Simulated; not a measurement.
# AlH2− (singlet): correlated methods under varied settings at distance Al1–H2 = 5.772 Å

What do other methods and options give for AlH2− (singlet) at this geometry, and how long do they take?

Program: an electronic-structure code, Gaussian basis. Level of theory: the settings change from run to run. These are calculated values, not measurements.

17 further runs of the same task are left out: 13 that didn't finish, 4 set aside as unsound or not needed.

### Step 1. What is computed

The geometry derives from a PBE0/def2-TZVPD stationary point (not a proven minimum). One bond is set to the value named and the two fragments are kept rigid.

3 atoms, charge -1, spin multiplicity 1.

Atoms are counted from 1 here; the program's logs count them from 0.

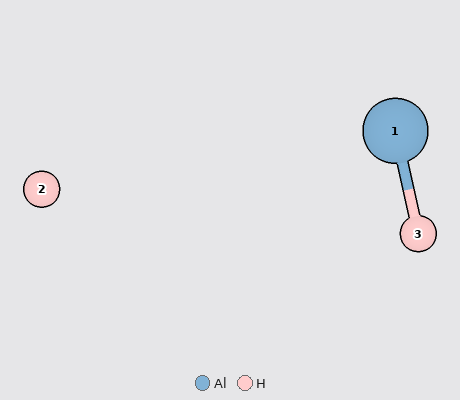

The structure; aluminium light blue, hydrogen pink; atoms are numbered from 1 in the order of the file.

### Step 2. CCSD/6-31G

File in.yaml:

```yaml
crystal:
  periodic: [false, false, false]
  atoms:
    - {symbol: Al, position_ang: [0.000000, -0.178374, 0.102922]}
    - {symbol: H, position_ang: [0.000000, 3.787428, -4.090930]}
    - {symbol: H, position_ang: [0.000000, 0.987467, 1.335802]}
basis:
  gaussian: {orbitals: 6-31G}
total_charge: -1
magnetization: {spin_polarized: false}
hamiltonian: {xc: {name: PBE}}
correlation: {method: ccsd, electrons: valence, diis_vectors: 1}
accuracy: high
scf: {lower_state_search: off}
```

Run with:

```console
$ dft run in.yaml --threads 1 --pin off --events-out ev --progress --plain --max-ram 2393MiB
```

The log of the run (excerpt; [...] marks lines left out):

```text
Functional definition: PBE
  name "PBE"
  cite "Perdew, Burke & Ernzerhof, Phys. Rev. Lett. 77, 3865 (1996) doi:10.1103/PhysRevLett.77.3865"
  parent pbe
[...]
335 factors; integrals over basis functions are off by at most 3.1e-9 eV
[...]
mean field -6621.06730316 eV, -243.3197354706 hartree, gradient 2.3e-8 eV, S^2 0.000000; 0 other end points of the search recorded, 0 dependent functions left out
5 core orbitals not correlated: weight in the atoms' cores, before any rotation towards them, 1.000 or more for the frozen orbitals, at most 0.000 for the correlated occupied ones
reference -6607.74555962 eV, -242.8301704254 hartree; 3, 3 occupied and 9, 9 virtual orbitals, 335 factors
second order -2.37876729 eV of doubles, -0.88815952 eV of singles
cycle   1  -2.23274428 eV  change   -3.7e-1 eV  update   8.6e-2
[...]
cycle  66  -3.12325959 eV  change   2.3e-10 eV  update  1.7e-10
WARN: these amplitudes may be one of several solutions (largest doubles amplitude 0.90, level shift 5.20 eV)
Total energy: -6610.86881921 eV, -242.9449480982 hartree
Checks for a lower state left out: stability, starts, cluster_reference, orbital_swaps, neighbouring_geometries, increment
```

It took 0.72 s on 1 thread of Arm Neoverse V1, shared host.

From the report: correlation -3.1233 eV; T1 0.162; largest double amplitude 0.90. The orbitals are Kohn-Sham ones, so correlation energy and T1 don't compare with those on Hartree-Fock orbitals. The report flags that the cluster equations may have other roots.

### Step 3. CCSD on RHF/6-31++G**

File in.yaml:

```yaml
crystal:
  periodic: [false, false, false]
  atoms:
    - {symbol: Al, position_ang: [0.000000, -0.178374, 0.102922]}
    - {symbol: H, position_ang: [0.000000, 3.787428, -4.090930]}
    - {symbol: H, position_ang: [0.000000, 0.987467, 1.335802]}
basis:
  gaussian: {orbitals: "6-31++G**", point_charges: [{charge: 0.50, position_ang: [2.996, 0.941, 0.903]}]}
total_charge: -1
magnetization: {spin_polarized: false}
correlation: {method: ccsd, electrons: valence}
```

The command is unchanged.

The log of the run (excerpt; [...] marks lines left out):

```text
Functional definition: HF
  name "HF"
  cite "Fock, Z. Phys. 61, 126 (1930) doi:10.1007/BF01340294"
  parent pbe
[...]
293 factors; integrals over basis functions are off by at most 8.9e-4 eV
[...]
mean field -6611.53755476 eV, -242.9695236765 hartree, gradient 1.2e-6 eV, S^2 0.000000; 2 other end points of the search recorded, 0 dependent functions left out; unrestricted orbitals would lower it
[...]
unrestricted determinant -6612.92503519 eV, -243.0205126415 hartree, S^2 1.0260
5 core orbitals not correlated: weight in the atoms' cores, before any rotation towards them, 1.000 or more for the frozen orbitals, at most 0.000 for the correlated occupied ones
reference -6611.53755476 eV, -242.9695236765 hartree; 3, 3 occupied and 27, 27 virtual orbitals, 293 factors
second order -1.83549963 eV of doubles, -0.00000000 eV of singles
cycle   1  -2.29455073 eV  change   -4.6e-1 eV  update   1.1e-1
[...]
cycle  47  -2.73272500 eV  change   -1.3e-6 eV  update   2.6e-6
Total energy: -6614.27027976 eV, -243.0699494678 hartree
```

Run time: 0.72 s. Hardware: 1 thread of Arm Neoverse V1, shared host.

From the report: correlation -2.7327 eV; T1 0.201; largest double amplitude 0.22.

### Step 4. BCCD on UHF/6-31G

File in.yaml:

```yaml
crystal:
  periodic: [false, false, false]
  atoms:
    - {symbol: Al, position_ang: [0.000000, -0.178374, 0.102922]}
    - {symbol: H, position_ang: [0.000000, 3.787428, -4.090930]}
    - {symbol: H, position_ang: [0.000000, 0.987467, 1.335802]}
basis:
  gaussian: {orbitals: 6-31G}
total_charge: -1
magnetization: {spin_polarized: true, initial_magnetization: 0}
hamiltonian: {pseudopotentials: {relativity: none}}
correlation: {method: bccd, electrons: outside_noble_gas, diis_vectors: 1}
```

The command is unchanged.

The log of the run (excerpt; [...] marks lines left out):

```text
Functional definition: HF
  name "HF"
  cite "Fock, Z. Phys. 61, 126 (1930) doi:10.1007/BF01340294"
  parent pbe
[...]
202 factors; integrals over basis functions are off by at most 1.6e-4 eV
[...]
mean field -6609.86135904 eV, -242.9079246198 hartree, gradient 1.6e-6 eV, S^2 1.001643; 25 other end points of the search recorded, 0 dependent functions left out
determinant -6609.86135904 eV, -242.9079246198 hartree, with singles and doubles -6611.02395065 eV, -242.9506490735 hartree
determinant -6609.85611461 eV, -242.9077318907 hartree, with singles and doubles -6611.01344975 eV, -242.9502631726 hartree
determinant -6608.52850409 eV, -242.8589431036 hartree, with singles and doubles -6609.34039461 eV, -242.8887795302 hartree
determinant -6608.38594816 eV, -242.8537042702 hartree, with singles and doubles -6610.03464193 eV, -242.9142926485 hartree
[...]
determinant -6606.44989212 eV, -242.7825555229 hartree, with singles and doubles -6608.19476120 eV, -242.8466782789 hartree
determinant -6606.43003894 eV, -242.7818259317 hartree, with singles and doubles -6608.20818065 eV, -242.8471714344 hartree
determinant -6609.86135904 eV, -242.9079246198 hartree, with singles and doubles -6611.02486207 eV, -242.9506825675 hartree
determinant -6609.85611461 eV, -242.9077318907 hartree, with singles and doubles -6611.01353619 eV, -242.9502663492 hartree
5 core orbitals not correlated: weight in the atoms' cores, before any rotation towards them, 1.000 or more for the frozen orbitals, at most 0.000 for the correlated occupied ones
reference -6609.86135904 eV, -242.9079246198 hartree; 3, 3 occupied and 9, 9 virtual orbitals, 202 factors
second order -0.76001000 eV of doubles, -0.00000000 eV of singles
cycle   1  -1.16410810 eV  change   -6.1e-4 eV  update   2.7e-3
[...]
cycle  43  -1.16392839 eV  change   -1.3e-7 eV  update   5.0e-6
Total energy: -6611.02528743 eV, -242.9506981993 hartree
```

It took 1.1 s on 1 thread of Arm Neoverse V1, shared host.

From the report: ⟨S²⟩ of the determinant 1.002 (pure singlet: 0.00); correlation -1.1639 eV; largest double amplitude 0.10. The determinant is far from a pure spin state, so its energy mixes those of several spin states (harmless only where they are near-degenerate, as at dissociation).

### Step 5. CISD/6-31++G**

File in.yaml:

```yaml
crystal:
  periodic: [false, false, false]
  atoms:
    - {symbol: Al, position_ang: [0.000000, -0.178374, 0.102922]}
    - {symbol: H, position_ang: [0.000000, 3.787428, -4.090930]}
    - {symbol: H, position_ang: [0.000000, 0.987467, 1.335802]}
basis:
  gaussian: {orbitals: "6-31++G**"}
total_charge: -1
correlation: {active_space: {ras: {orbitals: [3, 0, 27], electrons: 6, max_holes: 2, max_particles: 2}, fixed_orbitals: true}}
accuracy: high
scf: {lower_state_search: off}
output: {forces: true}
```

Launched as before.

The log of the run (excerpt; [...] marks lines left out):

```text
Functional definition: HF
  name "HF"
  cite "Fock, Z. Phys. 61, 126 (1930) doi:10.1007/BF01340294"
  parent pbe
[...]
556 factors; integrals over basis functions are off by at most 5.1e-9 eV
[...]
mean field -6610.48276995 eV, -242.9307610495 hartree, gradient 2.5e-8 eV, S^2 0.000000; 0 other end points of the search recorded, 0 dependent functions left out
reference -6610.48276995 eV, -242.9307610495 hartree; 8, 8 occupied and 27, 27 virtual orbitals, 556 factors
state -6612.88725137 eV, -243.0191241118 hartree
[...]
Total energy: -6612.88725137 eV, -243.0191241118 hartree
Atom 0 at     0.000000    -0.178374     0.102922 Å, force    -0.000000     0.312756     0.235340 eV/Å
Atom 1 at     0.000000     3.787428    -4.090930 Å, force    -0.000000    -0.048185     0.053667 eV/Å
Atom 2 at     0.000000     0.987467     1.335802 Å, force     0.000000    -0.264571    -0.289008 eV/Å
Dipole moment:    -0.000000    -3.434074     3.673781 e Å
Checks for a lower state left out: starts, cluster_reference, orbital_swaps, neighbouring_geometries, increment
```

Wall time 0.82 s (1 thread of Arm Neoverse V1, shared host).

From the report: 5,428 determinants.

### Step 6. CCSDTQ/STO-3G

File in.yaml:

```yaml
crystal:
  periodic: [false, false, false]
  atoms:
    - {symbol: Al, position_ang: [0.000000, -0.178374, 0.102922]}
    - {symbol: H, position_ang: [0.000000, 3.787428, -4.090930]}
    - {symbol: H, position_ang: [0.000000, 0.987467, 1.335802]}
basis:
  gaussian: {orbitals: STO-3G}
total_charge: -1
magnetization: {spin_polarized: true, initial_magnetization: 0}
hamiltonian: {xc: {name: PBE0}}
correlation: {method: ccsdtq, electrons: valence}
```

The command is unchanged.

The log of the run (excerpt; [...] marks lines left out):

```text
Functional definition: PBE0
  name "PBE0"
  cite "Adamo & Barone, J. Chem. Phys. 110, 6158 (1999) doi:10.1063/1.478522"
  cite "Perdew, Burke & Ernzerhof, Phys. Rev. Lett. 77, 3865 (1996) doi:10.1103/PhysRevLett.77.3865"
  parent pbe
[...]
154 factors; integrals over basis functions are off by at most 2.3e-8 eV
[...]
mean field -6533.75691599 eV, -240.1111379230 hartree, gradient 1.2e-6 eV, S^2 0.397007; 11 other end points of the search recorded, 0 dependent functions left out
5 core orbitals not correlated: weight in the atoms' cores, before any rotation towards them, 0.999 or more for the frozen orbitals, at most 0.000 for the correlated occupied ones
reference -6520.61289848 eV, -239.6281041889 hartree; 3, 3 occupied and 3, 3 virtual orbitals, 154 factors
second order -0.73177032 eV of doubles, -0.22244840 eV of singles
cycle   1  -0.69532874 eV  change   -2.7e-1 eV  update   5.8e-2
[...]
cycle  26  -1.81972642 eV  change    2.2e-8 eV  update   8.2e-8
WARN: these amplitudes may be one of several solutions (largest doubles amplitude 0.12, level shift 17.91 eV)
Total energy: -6522.43262490 eV, -239.6949779014 hartree
```

It took 9.5 s on 1 thread of Arm Neoverse V1, shared host.

From the report: ⟨S²⟩ of the determinant 0.397 (pure singlet: 0.00); correlation -1.8197 eV; T1 0.236; largest double amplitude 0.12. The orbitals are Kohn-Sham ones, so correlation energy and T1 don't compare with those on Hartree-Fock orbitals. The report flags that the cluster equations may have other roots.

### Step 7. BCCD on UHF/aug-cc-pVDZ

in.yaml, as its differences from that of step 6:

```diff
@@ -7,6 +7,7 @@
 basis:
-  gaussian: {orbitals: STO-3G}
+  gaussian: {orbitals: aug-cc-pVDZ}
 total_charge: -1
 magnetization: {spin_polarized: true, initial_magnetization: 0}
-hamiltonian: {xc: {name: PBE0}}
-correlation: {method: ccsdtq, electrons: valence}
+correlation: {method: bccd, electrons: outside_noble_gas}
+accuracy: high
+output: {forces: true}
```

The command is unchanged.

The log of the run (excerpt; [...] marks lines left out):

```text
Functional definition: HF
  name "HF"
  cite "Fock, Z. Phys. 61, 126 (1930) doi:10.1007/BF01340294"
  parent pbe
[...]
803 factors; integrals over basis functions are off by at most 2.9e-9 eV
[...]
mean field -6611.00916218 eV, -242.9501056073 hartree, gradient 5.8e-8 eV, S^2 1.029831; 39 other end points of the search recorded, 0 dependent functions left out
determinant -6611.00916218 eV, -242.9501056073 hartree, with singles and doubles -6613.56638804 eV, -243.0440819241 hartree
determinant -6610.95372783 eV, -242.9480684323 hartree, with singles and doubles -6613.25866862 eV, -243.0327734442 hartree
determinant -6610.95303714 eV, -242.9480430499 hartree, with singles and doubles -6613.25872889 eV, -243.0327756590 hartree
determinant -6610.94520054 eV, -242.9477550602 hartree, with singles and doubles -6613.26907443 eV, -243.0331558504 hartree
[...]
determinant -6610.86921705 eV, -242.9449627184 hartree, with singles and doubles -6613.98354939 eV, -243.0594123210 hartree
5 core orbitals not correlated: weight in the atoms' cores, before any rotation towards them, 1.000 or more for the frozen orbitals, at most 0.000 for the correlated occupied ones
reference -6610.86921705 eV, -242.9449627184 hartree; 3, 3 occupied and 37, 37 virtual orbitals, 803 factors
second order -2.16904357 eV of doubles, -0.00000000 eV of singles
cycle   1  -3.11546615 eV  change   -1.1e-3 eV  update   9.9e-3
[...]
cycle  30  -3.11140847 eV  change   3.2e-10 eV  update  6.9e-10
[...]
Total energy: -6613.98062552 eV, -243.0593048709 hartree
Atom 0 at     0.000000    -0.178374     0.102922 Å, force    -0.000000     0.182453     0.094145 eV/Å
Atom 1 at     0.000000     3.787428    -4.090930 Å, force    -0.000000    -0.050602     0.056936 eV/Å
Atom 2 at     0.000000     0.987467     1.335802 Å, force     0.000000    -0.131851    -0.151081 eV/Å
Dipole moment:    -0.000000    -3.367897     3.621303 e Å
```

It took 22 s on 1 thread of Arm Neoverse V1, shared host; peak memory 0.25 GiB.

From the report: ⟨S²⟩ of the determinant 0.000 (pure singlet: 0.00); correlation -3.1114 eV; largest double amplitude 0.13.

### Step 8. All runs side by side

Where basis and cores are those of an earlier FCI/6-31++G** run (-6613.0997 eV), and the state is the same kind, the miss against it is given. † marks a result that the program doubts.

```tsv
level	correlated	functions	energy (eV)	from FCI (meV)	time
CCSD/6-31G (on PBE orbitals) †	valence	17	-6610.8688		0.72 s
CCSD on RHF/6-31++G** (beside a point charge)	valence	35	-6614.2703		0.72 s
BCCD on UHF/6-31G	outside noble gas	17	-6611.0253		1.1 s
CISD/6-31++G**	outside noble gas	35	-6612.8873	212.5	0.82 s
CCSDTQ/STO-3G (on PBE0 orbitals) †	valence	11	-6522.4326		9.5 s
BCCD on UHF/aug-cc-pVDZ	outside noble gas	45	-6613.9806		22 s
```

### Step 9. What came out

| quantity | value |
| --- | --- |
| runs | 6 |
| quickest | CCSD/6-31G (on PBE orbitals) †, 0.72 s |
| slowest | BCCD on UHF/aug-cc-pVDZ, 22 s |

What this shows: Total energies in different bases, with other cores or another treatment of relativity can't be set against each other. BCCD on UHF/aug-cc-pVDZ took 31 times as long as CCSD/6-31G (on PBE orbitals) †; the jobs differ in more than the method.
